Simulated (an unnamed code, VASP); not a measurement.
# Cross-check of ZnO (zincite) between VASP and the unnamed code

Wanted: the spread between two codes on one cell, functional and k mesh. The cell comes out of the VASP series on this material, whose earlier steps may have relaxed, scaled or displaced it; both programs get it as it stands.

Calculated with the unnamed code; plane waves, with VASP 6.6.1 beside it; relaxation of cell and atoms at LDA and relaxation of cell and atoms at r2SCAN.

**1. The structure**

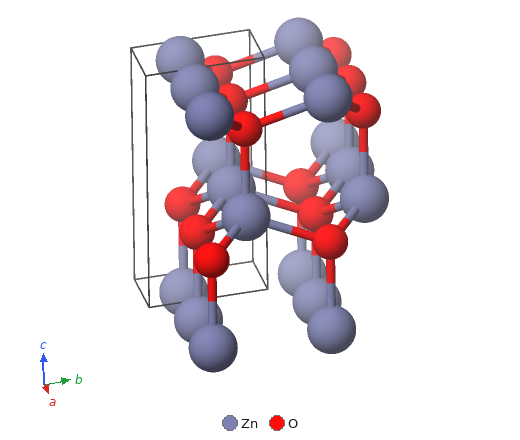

The starting structure, seen slightly off an axis (zinc blue, oxygen red). 3×2×1 cells are drawn. Some periodic images of atoms are drawn too.

Structure file:

```xyz
4
Lattice="3.1956 0.0000 0.0000 -1.5978 2.7674 0.0000 0.0000 0.0000 5.1662" Properties=species:S:1:pos:R:3 pbc="T T T"
Zn    1.5978    0.9225    0.0014
Zn    0.0000    1.8450    2.5845
O     0.0000    1.8450    4.5398
O     1.5978    0.9225    1.9567
```

**2. VASP: relaxation of cell and atoms, LDA**

The relaxed volume is the usual yardstick between codes: its relative difference is about their pressure difference at one cell divided by the bulk modulus.

Lines of VASP's logs that name or quote its potential files are left out.

The input, INCAR:

```
SYSTEM = ZnO
PREC = Accurate
ENCUT = 520
EDIFF = 1E-06
NELM = 100
ISMEAR = 0
SIGMA = 0.03
LREAL = .FALSE.
ALGO = Normal
GGA = CA
NBANDS = 24
LORBIT = 11
LWAVE = .FALSE.
LCHARG = .FALSE.
KPAR = 8
IBRION = 2
NSW = 50
ISIF = 3
EDIFFG = -0.006
```

The input, POSCAR:

```
ZnO
1.0
    3.1955672384      0.0000000000      0.0000000000
   -1.5977836193      2.7674424080      0.0000000000
    0.0000000000      0.0000000000      5.1661877720
Zn O
2 2
Direct
    0.6666666667      0.3333333333      0.0002629634
    0.3333333333      0.6666666667      0.5002629634
    0.3333333333      0.6666666667      0.8787470366
    0.6666666667      0.3333333333      0.3787470366
```

The input, KPOINTS:

```
Automatic mesh
0
Gamma
8 8 4
0 0 0
```

The projector-augmented-wave data sets are Zn and O (LDA family, release 64).

Command:

```console
mpirun -np 8 vasp_std
```

Numbers of over 12 decimals in the logs are rounded to 6 here.

The program printed:

```text
[banner, memory and clock lines left out]
running    8 mpi-ranks, on    1 nodes
 distrk:  each k-point on    1 cores,    8 groups
 distr:  one band on    1 cores,    1 groups

 POSCAR found type information on POSCAR ZnO
 POSCAR found :  2 types and       4 ions
|                                                                             |
|           W    W    AA    RRRRR   N    N  II  N    N   GGGG   !!!           |
|           W    W   A  A   R    R  NN   N  II  NN   N  G    G  !!!           |
|           W    W  A    A  R    R  N N  N  II  N N  N  G       !!!           |
|           W WW W  AAAAAA  RRRRR   N  N N  II  N  N N  G  GGG   !            |
|           WW  WW  A    A  R   R   N   NN  II  N   NN  G    G                |
|           W    W  A    A  R    R  N    N  II  N    N   GGGG   !!!           |
|                                                                             |
|     For optimal performance we recommend to set                             |
|       NCORE = 2 up to number-of-cores-per-socket                            |
|     NCORE specifies how many cores store one orbital (NPAR=cpu/NCORE).      |
|     This setting can greatly improve the performance of VASP for DFT.       |
|     The default, NCORE=1 might be grossly inefficient on modern             |
|     multi-core architectures or massively parallel machines. Do your        |
|     Unfortunately you need to use the default for GW and RPA                |
|     calculations (for HF NCORE is supported but not extensively tested      |
|     yet).                                                                   |
|                                                                             |

 LDA part: xc-table for (Slater(with rela. corr.)+CA(PZ))
 , standard interpolation
 POSCAR, INCAR and KPOINTS ok, starting setup
 FFT: planning ... GRIDC
 FFT: planning ... GRID_SOFT
 FFT: planning ... GRID
 WAVECAR not read
 entering main loop
       N       E                     dE             d eps       ncg     rms          rms(c)
DAV:   1     0.281252685126E+03    0.28125E+03   -0.18874E+04  1448   0.223E+03
DAV:   2     0.364214973867E+01   -0.27761E+03   -0.26400E+03  1552   0.428E+02
DAV:   3    -0.237858672245E+02   -0.27428E+02   -0.27210E+02  1624   0.141E+02
DAV:   4    -0.242300123710E+02   -0.44415E+00   -0.44384E+00  1656   0.188E+01
DAV:   5    -0.242327002507E+02   -0.26879E-02   -0.26878E-02  1640   0.142E+00    0.154E+01
DAV:   6    -0.210841784595E+02    0.31485E+01   -0.82769E+00  2472   0.657E+01    0.988E+00
DAV:   7    -0.212192731353E+02   -0.13509E+00   -0.24959E+00  1520   0.176E+01    0.576E+00
DAV:   8    -0.212081165656E+02    0.11157E-01   -0.64776E-01  1936   0.740E+00    0.167E+00
DAV:   9    -0.211558842896E+02    0.52232E-01   -0.12393E-01  2216   0.697E+00    0.333E-01
DAV:  10    -0.211581681943E+02   -0.22839E-02   -0.39777E-02  1464   0.144E+00    0.102E-01
DAV:  11    -0.211580744633E+02    0.93731E-04   -0.65473E-04  1760   0.236E-01    0.231E-02
DAV:  12    -0.211580769127E+02   -0.24494E-05   -0.48022E-05  1592   0.177E-01    0.935E-03
DAV:  13    -0.211580786501E+02   -0.17373E-05   -0.67382E-06  1784   0.783E-02    0.122E-02
DAV:  14    -0.211580765284E+02    0.21217E-05   -0.35767E-06  1528   0.195E-02    0.375E-03
DAV:  15    -0.211580763826E+02    0.14574E-06   -0.10901E-06   856   0.853E-03
   1 F= -.21158076E+02 E0= -.21158076E+02  d E =-.211581E+02
 curvature:   0.00 expect dE= 0.000E+00 dE for cont linesearch  0.000E+00
 trial: gam= 0.00000 g(F)=  0.128E-05 g(S)=  0.169E-05 ort = 0.000E+00 (trialstep = 0.100E+01)
 search vector abs. value=  0.297E-05
 reached required accuracy - stopping structural energy minimisation
```

Parts of OUTCAR (step 2):

```text
ion  position               nearest neighbor table
   1  0.667  0.333  0.000-   3 1.95   3 1.95   3 1.95   4 1.96
   2  0.333  0.667  0.500-   4 1.95   4 1.95   4 1.95   3 1.96
   3  0.333  0.667  0.879-   1 1.95   1 1.95   1 1.95   2 1.96
   4  0.667  0.333  0.379-   2 1.95   2 1.95   2 1.95   1 1.96

  LATTYP: Found a hexagonal cell.
 ALAT       =     3.1955672384
 C/A-ratio  =     1.6166731558

 Subroutine GETGRP returns: Found 12 space group operations
 (whereof  6 operations were pure point group operations)

The static configuration has the point symmetry C_3v.
 The point group associated with its full space group is C_6v.

 Found     30 irreducible k-points:

   k-points           NKPTS =     30   k-points in BZ     NKDIM =     30   number of bands    NBANDS=     24

   dimension x,y,z NGX =    24 NGY =   24 NGZ =   40
   dimension x,y,z NGXF=    48 NGYF=   48 NGZF=   80

   ENCUT  =  520.0 eV  38.22 Ry    6.18 a.u.   5.94  5.94  9.61*2*pi/ulx,y,z

   NELECT =      36.0000    total number of electrons

 k-points in reciprocal lattice and weights: Automatic mesh
   0.00000000  0.00000000  0.00000000       0.004
   0.12500000  0.00000000  0.00000000       0.023
   0.25000000  0.00000000  0.00000000       0.023
   0.37500000  0.00000000  0.00000000       0.023
   0.50000000  0.00000000  0.00000000       0.012
   0.12500000  0.12500000  0.00000000       0.023
   0.25000000  0.12500000  0.00000000       0.047
   0.37500000  0.12500000  0.00000000       0.047
   0.25000000  0.25000000  0.00000000       0.023
[...]
0.25000000  0.25000000  0.50000000       0.023
   0.37500000  0.25000000  0.50000000       0.023

 average (electrostatic) potential at core
       1 -36.7447       2 -36.7447       3 -74.0824       4 -74.0824

 E-fermi :   1.4193

 k-point     1 :       0.0000    0.0000    0.0000
  band No.  band energies     occupation
    ...
     14       0.4223      2.00000
     15       0.4223      2.00000
     16       1.1710      2.00000
     17       1.2736      2.00000
     18       1.2736      2.00000
     19       2.0698      0.00000
     20       6.5378      0.00000
     21       9.4487      0.00000
     22      14.1984      0.00000
     23      14.1984      0.00000
    ...

 k-point     2 :       0.1250    0.0000    0.0000
  band No.  band energies     occupation
    ...
     14      -0.1575      2.00000
     15       0.2036      2.00000
     16       0.4616      2.00000
     17       1.0604      2.00000
     18       1.1558      2.00000
     19       3.0843      0.00000
     20       7.1834      0.00000
     21       9.4289      0.00000
     22      12.7559      0.00000
     23      14.3584      0.00000
    ...

 k-point     3 :       0.2500    0.0000    0.0000
  band No.  band energies     occupation
    ...
     14      -1.3567      2.00000
     15      -0.4818      2.00000
     16      -0.3261      2.00000
     17       0.7175      2.00000
     18       0.8529      2.00000
     19       4.5537      0.00000
     20       8.4014      0.00000
     21       9.3340      0.00000
     22      10.8978      0.00000
     23      12.9468      0.00000
    ...

  Total        0.0064031      0.0064031     -0.0076247     -0.0000000     -0.0000000      0.0000000
  in kB        0.2245455      0.2245455     -0.2673847     -0.0000000     -0.0000000      0.0000000
  external PRESSURE =       0.0605688 kB  Pullay stress =       0.0000000 kB

  energy-cutoff  :      520.00
  volume of cell :       45.69
      direct lattice vectors                 reciprocal lattice vectors
     3.195567238  0.000000000  0.000000000     0.312933487  0.180672233  0.000000000
    -1.597783619  2.767442408  0.000000000     0.000000000  0.361344466  0.000000000
     0.000000000  0.000000000  5.166187772     0.000000000  0.000000000  0.193566329

 POSITION                                       TOTAL-FORCE (eV/Angst)
 -----------------------------------------------------------------------------------
      1.59778      0.92248      0.00136         0.000000      0.000000      0.002577
     -0.00000      1.84496      2.58445        -0.000000      0.000000      0.002577
     -0.00000      1.84496      4.53977         0.000000     -0.000000     -0.002577
      1.59778      0.92248      1.95668        -0.000000      0.000000     -0.002577
 -----------------------------------------------------------------------------------
    total drift:                                0.000001      0.000001     -0.000301

  FREE ENERGIE OF THE ION-ELECTRON SYSTEM (eV)
  ---------------------------------------------------
  free  energy   TOTEN  =       -21.1580763826 eV

  energy  without entropy=      -21.1580763826  energy(sigma->0) =      -21.15807638

 reached required accuracy - stopping structural energy minimisation

 total charge
# of ion       s       p       d       tot
------------------------------------------
    1        0.479   0.538   9.917  10.934
    2        0.479   0.538   9.917  10.934
    3        1.536   3.458   0.000   4.994
    4        1.536   3.458   0.000   4.994
--------------------------------------------------
tot          4.030   7.993  19.833  31.856

[... 3 further parts left out ...]
```

CONTCAR:

```
ZnO
   1.00000000000000
     3.1955672383999998    0.0000000000000000    0.0000000000000000
    -1.5977836192999999    2.7674424080000000    0.0000000000000000
     0.0000000000000000    0.0000000000000000    5.1661877719999998
  Zn              O
     2     2
Direct
     0.6666666667000030    0.3333333332999970    0.0002629633999973
     0.3333333332999970    0.6666666667000030    0.5002629633999973
     0.3333333332999970    0.6666666667000030    0.8787470365999965
     0.6666666667000030    0.3333333332999970    0.3787470365999965
```

**3. The unnamed code: relaxation of cell and atoms, LDA**

The unnamed code runs on its default PAW (the set named soft_2) files.

The same cell, functional (in two slightly different forms), mesh and smearing now go to the unnamed code, which takes its cutoff from its data sets.

The input, input.yaml:

```yaml
crystal:
  lattice:
    - [3.1955672384, 0.0, 0.0]
    - [-1.5977836193, 2.767442408, 0.0]
    - [0.0, 0.0, 5.166187772]
  atoms:
    - { symbol: Zn, position: [0.6666666667, 0.3333333333, 0.0002629634] }
    - { symbol: Zn, position: [0.3333333333, 0.6666666667, 0.5002629634] }
    - { symbol: O, position: [0.3333333333, 0.6666666667, 0.8787470366] }
    - { symbol: O, position: [0.6666666667, 0.3333333333, 0.3787470366] }
hamiltonian:
  xc: lda
  pseudopotentials: { kind: paw }
kpoints:
  mp_grid: { grid: [8, 8, 4] }
scf:
  occupations: { method: gaussian, width: 0.03 }
relax:
  f_tol: 0.01
  max_steps: 60
  cell: { stress_tol: 0.05 }
output:
  forces: true
  stress: true
  write_density: true
  write_potential: true
  elf: true
  volumetric_format: npy
```

Command:

```console
dft run input.yaml --threads 4 --pin off --max-ram 9216MiB --backend cpu --events-out ev --progress --plain --runs-dir out
```

The program printed:

```text
Engine: dft, aarch64-unknown-linux-gnu
Pseudopotentials: kind: paw
Pseudopotential: Zn, paw, valence charge 12, recommended cutoff 420 eV (normal), Zn.paw
Pseudopotential: O, paw, valence charge 6, recommended cutoff 420 eV (normal), O.paw
Functional definition: SPW92
  exchange = slater_x
  correlation = pw_c
Crystal: 4 atoms, lattice volume = 45.687 Å³
Basis set: ecut = 420 eV, 917 PW (Γ)
Bands: 22, of which v1, the nominal top of the filled ones, is band 18 counted from 1 (17 counted from 0)
Symmetry: 12 space group operations
Space group: P63mc (ITA 186), of the structure as read, at distance tolerance 3.6e-5 Å
k-points: 30 of 256 (time reversal used)
Non-local potential: Zn, projectors of the file, l = 0: 2, l = 1: 2, l = 2: 3, l = 3: 1
Non-local potential: O, projectors of the file, l = 0: 2, l = 1: 2, l = 2: 1
PAW form: soft (Blöchl's): semilocal exchange-correlation on the pseudo side does not see the compensation charge
PAW frozen core: Zn, regenerated for the run's functional, and the local potential with it (the file was generated under x = pbe(κ = 0.804, μ = 0.219515), c = pbe(β = 0.066725))
PAW frozen core: O, regenerated for the run's functional, and the local potential with it (the file was generated under x = pbe(κ = 0.804, μ = 0.219515), c = pbe(β = 0.066725))
PAW one-centre angular grid: Zn, 590 points (default); XC on 64 Gauss nodes
PAW one-centre angular grid: O, 110 points (default); XC on 64 Gauss nodes
Initial density: superposition of atomic densities (neutral atoms: chi_scale 0, normalization atom), corrected by the library's trained network
Initial wavefunctions: pseudopotential atomic-orbital guess
Functional: x = slater, c = lda
SCF iter   1: F=—  HF=-7603.972753 eV  |F-HF|=—  |Δ(HF+E_count)|=         —  Δρ=1.84e-2  dr2=1.30e-1  ethr=1.77e-3  ⟨swp⟩=6.0  Hψ=2969  notcnv=0
preconditioner: auto → Resta (q_TF=auto, 2.622 Å⁻¹)  ε∞=7.6  [insulator: Δε(μ)=0.614 eV  Ē_g=12.790 eV  σ=0.030 eV  W_gap=1.00  n_scr=22 (ndim 8)  ℏωp=33.0 eV  f_vac=0.029  D(μ)=0.00/eV (n_scr^D=0)  ε∞_Penn≈7.6]
SCF iter   2: F=—  HF=-7603.938776 eV  |F-HF|=—  |Δ(HF+E_count)|=   3.40e-2  Δρ=3.70e-3  dr2=2.59e-3  ethr=3.62e-4  ⟨swp⟩=3.0  Hψ=1561  notcnv=0
SCF iter   3: F=—  HF=-7603.938061 eV  |F-HF|=—  |Δ(HF+E_count)|=   7.15e-4  Δρ=2.10e-3  dr2=1.11e-3  ethr=7.19e-6  ⟨swp⟩=1.0  Hψ=660  notcnv=0
SCF iter   4: F=—  HF=-7603.937783 eV  |F-HF|=—  |Δ(HF+E_count)|=   2.78e-4  Δρ=7.48e-4  dr2=1.44e-4  ethr=3.07e-6  ⟨swp⟩=2.2  Hψ=1151  notcnv=0
SCF iter   5: F=—  HF=-7603.937698 eV  |F-HF|=—  |Δ(HF+E_count)|=   8.55e-5  Δρ=1.94e-4  dr2=1.27e-5  ethr=4.01e-7  ⟨swp⟩=2.0  Hψ=1138  notcnv=0
SCF iter   6: F=—  HF=-7603.937699 eV  |F-HF|=—  |Δ(HF+E_count)|=   1.11e-6  Δρ=2.66e-5  dr2=2.37e-7  ethr=3.54e-8  ⟨swp⟩=2.9  Hψ=1232  notcnv=0
SCF iter   7: F=-7603.937699 eV  HF=-7603.937699 eV  |F-HF|=1.83e-8  |Δ(HF+E_count)|=   4.17e-8  Δρ=8.22e-6  dr2=3.06e-8  ethr=2.78e-10  ⟨swp⟩=7.9  Hψ=4781  notcnv=0
SCF 1 converged in 7 iterations: F = -7603.937699 eV  dr2 = 3.06e-8
  greatest PAW one-centre occupation: 0.987 electrons in one spin orbital (limit 2), on the Zn atom at site 0 (counted from 0), in its partial waves of l = 2
relax step   1: F+E_penalty+E_count = -7603.93769884 eV  Δ(F+E_penalty+E_count) = +0.000e0 eV  max|allowed force component| = 1.235e-3 eV/Å  Δτ_max = 0.0000 Å  P = -1.273 GPa  Ω = 45.687 Å³  (7 SCF iters, dr2 threshold 1.00e-7 eV, accepted)
[...]
relax step   2: F+E_penalty+E_count = -7603.93987269 eV  Δ(F+E_penalty+E_count) = -2.174e-3 eV  max|allowed force component| = 9.780e-4 eV/Å  Δτ_max = 0.0001 Å  P = -0.602 GPa  Ω = 45.503 Å³  energy of the carried Pulay correction = +1.092e-3 eV  (5 SCF iters, dr2 threshold 4.00e-7 eV, accepted)
[...]
relax step   3: F+E_penalty+E_count = -7603.94115321 eV  Δ(F+E_penalty+E_count) = -1.281e-3 eV  max|allowed force component| = 1.256e-3 eV/Å  Δτ_max = 0.0000 Å  P = +0.006 GPa  Ω = 45.338 Å³  energy of the carried Pulay correction = +2.066e-3 eV  (5 SCF iters, dr2 threshold 4.00e-7 eV, accepted)
[...]
relax step   4: F+E_penalty+E_count = -7603.93902081 eV  Δ(F+E_penalty+E_count) = +2.132e-3 eV  max|allowed force component| = 1.324e-3 eV/Å  Δτ_max = 0.0000 Å  P = -0.059 GPa  Ω = 45.338 Å³  stress off target by 6.26e-2 GPa  SCF on the basis re-selected at this cell (its energy is not comparable with the rows above)  (7 SCF iters)
[...]
relax step   5: F+E_penalty+E_count = -7603.93911918 eV  Δ(F+E_penalty+E_count) = -9.837e-5 eV  max|allowed force component| = 1.292e-3 eV/Å  Δτ_max = 0.0001 Å  P = -0.001 GPa  Ω = 45.322 Å³  energy of the carried Pulay correction = +9.497e-5 eV  (4 SCF iters, dr2 threshold 9.81e-9 eV, accepted)
[...]
relax step   6: F+E_penalty+E_count = -7603.93906419 eV  Δ(F+E_penalty+E_count) = +5.499e-5 eV  max|allowed force component| = 1.294e-3 eV/Å  Δτ_max = 0.0000 Å  P = -0.003 GPa  Ω = 45.322 Å³  stress off target by 2.99e-3 GPa  SCF on the basis re-selected at this cell (its energy is not comparable with the rows above)  (5 SCF iters)
basis re-selected at this cell: Δ(F+E_penalty+E_count) = +5.499e-5 eV, ΔP = -0.001 GPa vs the last step (what re-selecting the basis moved, of the pressure what is left beyond the Pulay correction that the steps carried, after the strain that the cell walked since its last selection, with what the two solves' SCF thresholds leave and, on support functions, any second-order correction that the steps lacked; it is no m [...]
SCF converged after 5 iterations
Free energy (F): -7603.939064 eV
Harris-Foulkes:  -7603.939064 eV  (|F-HF|=2.73e-12)
Internal energy: -7603.939064 eV  (E = F + TS)
E sigma→0 (E₀):  -7603.939064 eV
Fermi energy:    7.936972 eV
--- Per-component energies (eV) ---
  E_band       = 69.743379
  E_kinetic    = 612.162802
  E_local      = -3933.182169  (includes V_loc(G=0)·N_el)
  E_nonlocal   = 1344.268882
  E_hartree    = 1610.514822
  E_xc         = -414.682265
  E_vxc        = -291.890599  (∫ρ·V_xc dr)
  E_paw        = -3814.706560  (= ΣΔE_a)
  E_vpaw       = -882.649616  (= ΣTr[D̂ρ^β])
  E_aug_tail   = 0.004367  (compensation charges beyond the density's cutoff)
  E_ewald      = -3011.627069
  E_core_change = 3.308126  (= ΣΔE_core)
  E_smearing   = -0.000000  (= −TS)
  E_closure    = 0.000000  (closes the sum)
  Σ components = -7603.939064   (vs F -7603.939064, Δ=0.00e0)
--- Forces (eV/Å), atoms counted from 1 ---
  atom   1  Zn    -0.00000000    -0.00000000     0.00127664
  atom   2  Zn     0.00000000     0.00000000     0.00127664
  atom   3  O     -0.00000000    -0.00000000    -0.00131226
  atom   4  O      0.00000000     0.00000000    -0.00131226
  max |Σ_I F_I| component: 7.12e-5 eV/Å
--- Stress (GPa, compression-positive) ---
       -0.002995       0.000000       0.000000
        0.000000      -0.002995      -0.000000
        0.000000      -0.000000      -0.001795
  P = ⅓ Tr σ = -0.0026 GPa (-0.026 kbar)
--- Band table (eV; the first three rows and the last of 30) ---
  k-point 0: bands = [... 14 lower, 6.6778, 7.4304, 7.5363, 7.5363, 8.3368, 12.8270, 15.7310, 20.5250]
  k-point 1: bands = [... 14 lower, 6.8042, 6.8042, 7.4122, 7.4122, 9.4777, 12.2973, 16.2074, 19.8118]
  k-point 2: bands = [... 14 lower, 7.1105, 7.1105, 7.1105, 7.1105, 11.0230, 11.0230, 17.5934, 17.5934]
  k-point 29: bands = [... 14 lower, 4.8274, 4.8274, 6.1574, 6.1574, 14.7354, 14.7354, 16.0774, 16.0774]
--- Relaxed structure (4 steps of the walk, 4 accepted, 2 SCFs on fresh bases) ---
  F+E_penalty+E_count = -7603.93906419 eV   max|allowed force component| = 1.294e-3 eV/Å   (the final SCF, on the basis selected at the relaxed cell)
  cell:  # Å, volume = 45.3222 Å³
    - [3.187139, 5.758276105112704e-11, -7.771941024278494e-19]
    - [-1.593569, 2.760143, 3.210632140549229e-19]
    - [-1.2564688422591898e-18, -1.2607036836037447e-19, 5.152029]
  atoms:
    - { symbol: Zn, position: [0.666667, 0.333333, 0.00025911] }
    - { symbol: Zn, position: [0.333333, 0.666667, 0.500259] }
    - { symbol: O, position: [0.333333, 0.666667, 0.878751] }
    - { symbol: O, position: [0.666667, 0.333333, 0.378751] }
```

Run time: 6 s. Hardware: 4 threads of Arm Neoverse V1, shared host; peak memory 0.37 GiB.

**4. Side by side**

Known differences besides the PAW data sets themselves: the two LDA forms differ slightly; both relaxations stop at a tolerance, which leaves soft axes loose, and VASP keeps its plane-wave basis; the cutoff is 420 eV in the unnamed code and 520 eV in VASP; the unnamed code makes its cores anew for this functional, VASP keeps those of its LDA data sets; the unnamed code adds a Pulay correction to the stress that steers its cell, VASP none. Total energies have different zeros and are not compared.

Compared:

```
                                         quantity  unnamed  VASP  difference
                                      volume (Å³)   45.32  45.69     -0.80 %
edge a after relaxation, in the typed setting (Å)   3.187  3.196     -0.27 %
edge c after relaxation, in the typed setting (Å)   5.152  5.166     -0.27 %
```

The walks stopped with 0.00 GPa left in the unnamed code and 0.01 GPa in VASP; each walk ends within a tolerance, so the volume difference is uncertain by about these residues over the bulk modulus, most in soft cells.

[end of part 1 of 2]

[Lines on the potential files, build, host, timing and source positions are cut from VASP's logs without a mark.]

[Logs are printed without paths, hosts, clocks, repeated set-up lines and the standing remarks that a program may print on its own settings, such as how far it seeks lower states.]

[Hosts, paths, dates, database ids (printed as entryN), source tags and the programs' standing remarks are cut or masked in the printed files.]
